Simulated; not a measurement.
# CHBe (doublet): PBE, BLYP, r2SCAN, B97M-V, PBE0, B3LYP, wB97M-V, B2PLYP over vertical spin and charge gaps, def2-QZVPP

How well do these functionals follow the top wave-function level for CHBe (doublet) over vertical spin and charge gaps?

Computed with an electronic-structure code, Gaussian basis. Level: def2-QZVPP, all electrons in the functionals, frozen cores in the correlation of double hybrids and RPA.

Plan: PBE, BLYP, r2SCAN, B97M-V, PBE0, B3LYP, wB97M-V, B2PLYP, at charge 0, doublet; charge 0, quartet; charge 1, singlet; charge 1, triplet.

2 further runs of the same task are left out: 2 set aside as unsound or not needed.

### Step 1. What is computed

The geometry is a PBE0/def2-TZVP stationary point (not a proven minimum).

3 atoms, charge 0, spin multiplicity 2.

Atoms are counted from 1 here; the program's logs count them from 0.

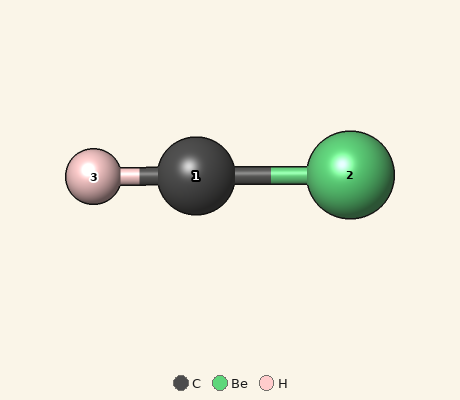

The structure; carbon dark grey, beryllium green, hydrogen pink; atoms are numbered from 1 in the order of the file.

No dispersion term is added; B97M-V, wB97M-V hold VV10 nonlocal correlation. B3LYP takes the VWN-RPA correlation.

The geometry shown and the zero of energy belong to the point charge 0, doublet. The yardstick, UCCSD(T), and other wave-function levels (R restricted, U unrestricted, valence and pair active spaces) come from earlier runs.

### Step 2. PBE, charge 0, doublet

The input, in.yaml:

```yaml
crystal:
  periodic: [false, false, false]
  atoms:
    - {symbol: C, position_ang: [0.000000, 0.000000, 0.180833]}
    - {symbol: Be, position_ang: [0.000000, 0.000000, -1.443367]}
    - {symbol: H, position_ang: [0.000000, 0.000000, 1.262533]}
basis:
  gaussian: {orbitals: "def2-QZVPP.json"}
magnetization: {spin_polarized: true, initial_magnetization: 1}
hamiltonian: {xc: {name: PBE}}
output: {orbitals: {seedname: orbitals}}
```

On the command line:

```sh
$ dft run in.yaml --threads 1 --pin off --events-out ev --progress --plain --max-ram 2393MiB
```

Log, shortened:

```text
Functional definition: PBE
  name "PBE"
  cite "Perdew, Burke & Ernzerhof, Phys. Rev. Lett. 77, 3865 (1996) doi:10.1103/PhysRevLett.77.3865"
  parent pbe
[...]
397 factors; their error is unknown
[...]
mean field -1447.39499210 eV, -53.1907848803 hartree, gradient 2.3e-5 eV, S^2 1.755477; 8 other end points of the search recorded, 0 dependent functions left out
reference -1447.39502986 eV, -53.1907862678 hartree; 6, 5 occupied and 117, 118 virtual orbitals, 397 factors
Total energy: -1447.39502986 eV, -53.1907862678 hartree
```

Run time: 10 s. Hardware: 1 thread of Arm Neoverse V2, shared host.

From the report: ⟨S²⟩ of the determinant 1.755 (pure doublet: 0.75). The determinant is far from a pure spin state, so its energy mixes those of several spin states (harmless only where they are near-degenerate, as at dissociation).

### Step 3. PBE, charge 0, quartet

Changes to in.yaml since step 2:

```diff
@@ -8,3 +8,3 @@
   gaussian: {orbitals: "def2-QZVPP.json"}
-magnetization: {spin_polarized: true, initial_magnetization: 1}
+magnetization: {spin_polarized: true, initial_magnetization: 3}
 hamiltonian: {xc: {name: PBE}}
```

The command is unchanged.

Log, shortened:

```text
Functional definition: PBE
  name "PBE"
  cite "Perdew, Burke & Ernzerhof, Phys. Rev. Lett. 77, 3865 (1996) doi:10.1103/PhysRevLett.77.3865"
  parent pbe
[...]
397 factors; their error is unknown
[...]
mean field -1447.57709632 eV, -53.1974770866 hartree, gradient 3.1e-5 eV, S^2 3.754979; 0 other end points of the search recorded, 0 dependent functions left out
reference -1447.57713687 eV, -53.1974785768 hartree; 7, 4 occupied and 116, 119 virtual orbitals, 397 factors
Total energy: -1447.57713687 eV, -53.1974785768 hartree
```

It took 1.4 s on 1 thread of Arm Neoverse V2, shared host.

From the report: ⟨S²⟩ of the determinant 3.755 (pure quartet: 3.75).

From charge 0, doublet: -4.2 kcal/mol.

### Step 4. PBE, charge 1, singlet

Changes to in.yaml since step 3:

```diff
@@ -8,3 +8,4 @@
   gaussian: {orbitals: "def2-QZVPP.json"}
-magnetization: {spin_polarized: true, initial_magnetization: 3}
+total_charge: 1
+magnetization: {spin_polarized: true, initial_magnetization: 0}
 hamiltonian: {xc: {name: PBE}}
```

The command is unchanged.

Log, shortened:

```text
Functional definition: PBE
  name "PBE"
  cite "Perdew, Burke & Ernzerhof, Phys. Rev. Lett. 77, 3865 (1996) doi:10.1103/PhysRevLett.77.3865"
  parent pbe
[...]
397 factors; their error is unknown
[...]
mean field -1439.01225655 eV, -52.8827250308 hartree, gradient 1.1e-5 eV, S^2 1.004503; 9 other end points of the search recorded, 0 dependent functions left out
reference -1439.01229828 eV, -52.8827265641 hartree; 5, 5 occupied and 118, 118 virtual orbitals, 397 factors
Total energy: -1439.01229828 eV, -52.8827265641 hartree
```

Run time: 12 s. Hardware: 1 thread of Arm Neoverse V2, shared host.

From the report: ⟨S²⟩ of the determinant 1.005 (pure singlet: 0.00). The determinant is far from a pure spin state, so its energy mixes those of several spin states (harmless only where they are near-degenerate, as at dissociation).

From charge 0, doublet: +193.3 kcal/mol.

### Step 5. PBE, charge 1, triplet

Changes to in.yaml since step 4:

```diff
@@ -9,3 +9,3 @@
 total_charge: 1
-magnetization: {spin_polarized: true, initial_magnetization: 0}
+magnetization: {spin_polarized: true, initial_magnetization: 2}
 hamiltonian: {xc: {name: PBE}}
```

The command is unchanged.

Log, shortened:

```text
Functional definition: PBE
  name "PBE"
  cite "Perdew, Burke & Ernzerhof, Phys. Rev. Lett. 77, 3865 (1996) doi:10.1103/PhysRevLett.77.3865"
  parent pbe
[...]
397 factors; their error is unknown
[...]
mean field -1439.36078009 eV, -52.8955330345 hartree, gradient 1.2e-5 eV, S^2 2.005433; 4 other end points of the search recorded, 0 dependent functions left out
reference -1439.36082487 eV, -52.8955346803 hartree; 6, 4 occupied and 117, 119 virtual orbitals, 397 factors
Total energy: -1439.36082487 eV, -52.8955346803 hartree
```

Run time: 3.6 s. Hardware: 1 thread of Arm Neoverse V2, shared host.

From the report: ⟨S²⟩ of the determinant 2.005 (pure triplet: 2.00).

From charge 0, doublet: +185.3 kcal/mol.

### Step 6. BLYP, charge 0, doublet

The input, in.yaml:

```yaml
crystal:
  periodic: [false, false, false]
  atoms:
    - {symbol: C, position_ang: [0.000000, 0.000000, 0.180833]}
    - {symbol: Be, position_ang: [0.000000, 0.000000, -1.443367]}
    - {symbol: H, position_ang: [0.000000, 0.000000, 1.262533]}
basis:
  gaussian: {orbitals: "def2-QZVPP.json"}
magnetization: {spin_polarized: true, initial_magnetization: 1}
hamiltonian: {xc: {name: BLYP}}
```

Same command.

Log, shortened:

```text
Functional definition: BLYP
  name "BLYP"
  cite "Becke, Phys. Rev. A 38, 3098 (1988) doi:10.1103/PhysRevA.38.3098"
  cite "Lee, Yang & Parr, Phys. Rev. B 37, 785 (1988) doi:10.1103/PhysRevB.37.785"
[...]
397 factors; their error is unknown
[...]
mean field -1449.28174703 eV, -53.2601218448 hartree, gradient 4.7e-6 eV, S^2 1.754333; 10 other end points of the search recorded, 0 dependent functions left out
reference -1449.28200039 eV, -53.2601311559 hartree; 6, 5 occupied and 117, 118 virtual orbitals, 397 factors
Total energy: -1449.28200039 eV, -53.2601311559 hartree
```

It took 14 s on 1 thread of Arm Neoverse V2, shared host.

From the report: ⟨S²⟩ of the determinant 1.754 (pure doublet: 0.75). The determinant is far from a pure spin state, so its energy mixes those of several spin states (harmless only where they are near-degenerate, as at dissociation).

### Step 7. BLYP, charge 0, quartet

Changes to in.yaml since step 6:

```diff
@@ -8,3 +8,3 @@
   gaussian: {orbitals: "def2-QZVPP.json"}
-magnetization: {spin_polarized: true, initial_magnetization: 1}
+magnetization: {spin_polarized: true, initial_magnetization: 3}
 hamiltonian: {xc: {name: BLYP}}
```

The command is unchanged.

Log, shortened:

```text
Functional definition: BLYP
  name "BLYP"
  cite "Becke, Phys. Rev. A 38, 3098 (1988) doi:10.1103/PhysRevA.38.3098"
  cite "Lee, Yang & Parr, Phys. Rev. B 37, 785 (1988) doi:10.1103/PhysRevB.37.785"
[...]
397 factors; their error is unknown
[...]
mean field -1449.40537929 eV, -53.2646652467 hartree, gradient 3.9e-5 eV, S^2 3.754362; 0 other end points of the search recorded, 0 dependent functions left out
reference -1449.40563505 eV, -53.2646746457 hartree; 7, 4 occupied and 116, 119 virtual orbitals, 397 factors
Total energy: -1449.40563505 eV, -53.2646746457 hartree
```

Wall time 1.6 s (1 thread of Arm Neoverse V2, shared host).

From the report: ⟨S²⟩ of the determinant 3.754 (pure quartet: 3.75).

From charge 0, doublet: -2.9 kcal/mol.

### Step 8. BLYP, charge 1, singlet

Changes to in.yaml since step 7:

```diff
@@ -8,3 +8,4 @@
   gaussian: {orbitals: "def2-QZVPP.json"}
-magnetization: {spin_polarized: true, initial_magnetization: 3}
+total_charge: 1
+magnetization: {spin_polarized: true, initial_magnetization: 0}
 hamiltonian: {xc: {name: BLYP}}
```

The command is unchanged.

Log, shortened:

```text
Functional definition: BLYP
  name "BLYP"
  cite "Becke, Phys. Rev. A 38, 3098 (1988) doi:10.1103/PhysRevA.38.3098"
  cite "Lee, Yang & Parr, Phys. Rev. B 37, 785 (1988) doi:10.1103/PhysRevB.37.785"
[...]
397 factors; their error is unknown
[...]
mean field -1441.05185361 eV, -52.9576788402 hartree, gradient 5.1e-6 eV, S^2 1.003534; 11 other end points of the search recorded, 0 dependent functions left out
reference -1441.05212275 eV, -52.9576887310 hartree; 5, 5 occupied and 118, 118 virtual orbitals, 397 factors
Total energy: -1441.05212275 eV, -52.9576887310 hartree
```

Wall time 13 s (1 thread of Arm Neoverse V2, shared host).

From the report: ⟨S²⟩ of the determinant 1.004 (pure singlet: 0.00). The determinant is far from a pure spin state, so its energy mixes those of several spin states (harmless only where they are near-degenerate, as at dissociation).

From charge 0, doublet: +189.8 kcal/mol.

### Step 9. BLYP, charge 1, triplet

Changes to in.yaml since step 8:

```diff
@@ -9,3 +9,3 @@
 total_charge: 1
-magnetization: {spin_polarized: true, initial_magnetization: 0}
+magnetization: {spin_polarized: true, initial_magnetization: 2}
 hamiltonian: {xc: {name: BLYP}}
```

Same command.

Log, shortened:

```text
Functional definition: BLYP
  name "BLYP"
  cite "Becke, Phys. Rev. A 38, 3098 (1988) doi:10.1103/PhysRevA.38.3098"
  cite "Lee, Yang & Parr, Phys. Rev. B 37, 785 (1988) doi:10.1103/PhysRevB.37.785"
[...]
397 factors; their error is unknown
[...]
mean field -1441.32086059 eV, -52.9675646643 hartree, gradient 1.2e-5 eV, S^2 2.004334; 4 other end points of the search recorded, 0 dependent functions left out
reference -1441.32112990 eV, -52.9675745612 hartree; 6, 4 occupied and 117, 119 virtual orbitals, 397 factors
Total energy: -1441.32112990 eV, -52.9675745612 hartree
```

It took 3.2 s on 1 thread of Arm Neoverse V2, shared host.

From the report: ⟨S²⟩ of the determinant 2.004 (pure triplet: 2.00).

From charge 0, doublet: +183.6 kcal/mol.

### Step 10. r2SCAN, charge 0, doublet

Changes to in.yaml since step 9:

```diff
@@ -8,4 +8,3 @@
   gaussian: {orbitals: "def2-QZVPP.json"}
-total_charge: 1
-magnetization: {spin_polarized: true, initial_magnetization: 2}
-hamiltonian: {xc: {name: BLYP}}
+magnetization: {spin_polarized: true, initial_magnetization: 1}
+hamiltonian: {xc: {name: r2SCAN}}
```

The command is unchanged.

Log, shortened:

```text
Functional definition: r2SCAN
  name "r2SCAN"
  cite "Furness, Kaplan, Ning, Perdew & Sun, J. Phys. Chem. Lett. 11, 8208 (2020) doi:10.1021/acs.jpclett.0c02405"
  cite "Furness, Kaplan, Ning, Perdew & Sun, J. Phys. Chem. Lett. 11, 9248 (2020) doi:10.1021/acs.jpclett.0c03077"
  parent r2scan
[...]
397 factors; their error is unknown
[...]
mean field -1449.00539057 eV, -53.2499659323 hartree, gradient 3.5e-5 eV, S^2 1.760386; 8 other end points of the search recorded, 0 dependent functions left out
reference -1449.00540919 eV, -53.2499666166 hartree; 6, 5 occupied and 117, 118 virtual orbitals, 397 factors
Total energy: -1449.00540919 eV, -53.2499666166 hartree
```

It took 19 s on 1 thread of Arm Neoverse V2, shared host.

From the report: ⟨S²⟩ of the determinant 1.760 (pure doublet: 0.75). The determinant is far from a pure spin state, so its energy mixes those of several spin states (harmless only where they are near-degenerate, as at dissociation).

### Step 11. r2SCAN, charge 0, quartet

Changes to in.yaml since step 10:

```diff
@@ -8,3 +8,3 @@
   gaussian: {orbitals: "def2-QZVPP.json"}
-magnetization: {spin_polarized: true, initial_magnetization: 1}
+magnetization: {spin_polarized: true, initial_magnetization: 3}
 hamiltonian: {xc: {name: r2SCAN}}
```

Launched as before.

Log, shortened:

```text
Functional definition: r2SCAN
  name "r2SCAN"
  cite "Furness, Kaplan, Ning, Perdew & Sun, J. Phys. Chem. Lett. 11, 8208 (2020) doi:10.1021/acs.jpclett.0c02405"
  cite "Furness, Kaplan, Ning, Perdew & Sun, J. Phys. Chem. Lett. 11, 9248 (2020) doi:10.1021/acs.jpclett.0c03077"
  parent r2scan
[...]
397 factors; their error is unknown
[...]
mean field -1449.19518041 eV, -53.2569405804 hartree, gradient 7.9e-5 eV, S^2 3.759839; 0 other end points of the search recorded, 0 dependent functions left out
reference -1449.19519776 eV, -53.2569412178 hartree; 7, 4 occupied and 116, 119 virtual orbitals, 397 factors
Total energy: -1449.19519776 eV, -53.2569412178 hartree
```

It took 2.8 s on 1 thread of Arm Neoverse V2, shared host.

From the report: ⟨S²⟩ of the determinant 3.760 (pure quartet: 3.75).

From charge 0, doublet: -4.4 kcal/mol.

### Step 12. r2SCAN, charge 1, singlet

Changes to in.yaml since step 11:

```diff
@@ -8,3 +8,4 @@
   gaussian: {orbitals: "def2-QZVPP.json"}
-magnetization: {spin_polarized: true, initial_magnetization: 3}
+total_charge: 1
+magnetization: {spin_polarized: true, initial_magnetization: 0}
 hamiltonian: {xc: {name: r2SCAN}}
```

Launched as before.

Log, shortened:

```text
Functional definition: r2SCAN
  name "r2SCAN"
  cite "Furness, Kaplan, Ning, Perdew & Sun, J. Phys. Chem. Lett. 11, 8208 (2020) doi:10.1021/acs.jpclett.0c02405"
  cite "Furness, Kaplan, Ning, Perdew & Sun, J. Phys. Chem. Lett. 11, 9248 (2020) doi:10.1021/acs.jpclett.0c03077"
  parent r2scan
[...]
397 factors; their error is unknown
[...]
mean field -1440.67896173 eV, -52.9439753163 hartree, gradient 2.7e-5 eV, S^2 1.009641; 7 other end points of the search recorded, 0 dependent functions left out
reference -1440.67897603 eV, -52.9439758418 hartree; 5, 5 occupied and 118, 118 virtual orbitals, 397 factors
Total energy: -1440.67897603 eV, -52.9439758418 hartree
```

It took 17 s on 1 thread of Arm Neoverse V2, shared host.

From the report: ⟨S²⟩ of the determinant 1.010 (pure singlet: 0.00). The determinant is far from a pure spin state, so its energy mixes those of several spin states (harmless only where they are near-degenerate, as at dissociation).

From charge 0, doublet: +192.0 kcal/mol.

### Step 13. r2SCAN, charge 1, triplet

Changes to in.yaml since step 12:

```diff
@@ -9,3 +9,3 @@
 total_charge: 1
-magnetization: {spin_polarized: true, initial_magnetization: 0}
+magnetization: {spin_polarized: true, initial_magnetization: 2}
 hamiltonian: {xc: {name: r2SCAN}}
```

The command is unchanged.

Log, shortened:

```text
Functional definition: r2SCAN
  name "r2SCAN"
  cite "Furness, Kaplan, Ning, Perdew & Sun, J. Phys. Chem. Lett. 11, 8208 (2020) doi:10.1021/acs.jpclett.0c02405"
  cite "Furness, Kaplan, Ning, Perdew & Sun, J. Phys. Chem. Lett. 11, 9248 (2020) doi:10.1021/acs.jpclett.0c03077"
  parent r2scan
[...]
397 factors; their error is unknown
[...]
mean field -1440.93401761 eV, -52.9533484470 hartree, gradient 8.0e-5 eV, S^2 2.011004; 0 other end points of the search recorded, 0 dependent functions left out
reference -1440.93403236 eV, -52.9533489889 hartree; 6, 4 occupied and 117, 119 virtual orbitals, 397 factors
Total energy: -1440.93403236 eV, -52.9533489889 hartree
```

It took 2.6 s on 1 thread of Arm Neoverse V2, shared host.

From the report: ⟨S²⟩ of the determinant 2.011 (pure triplet: 2.00).

From charge 0, doublet: +186.1 kcal/mol.

[end of part 1 of 3]
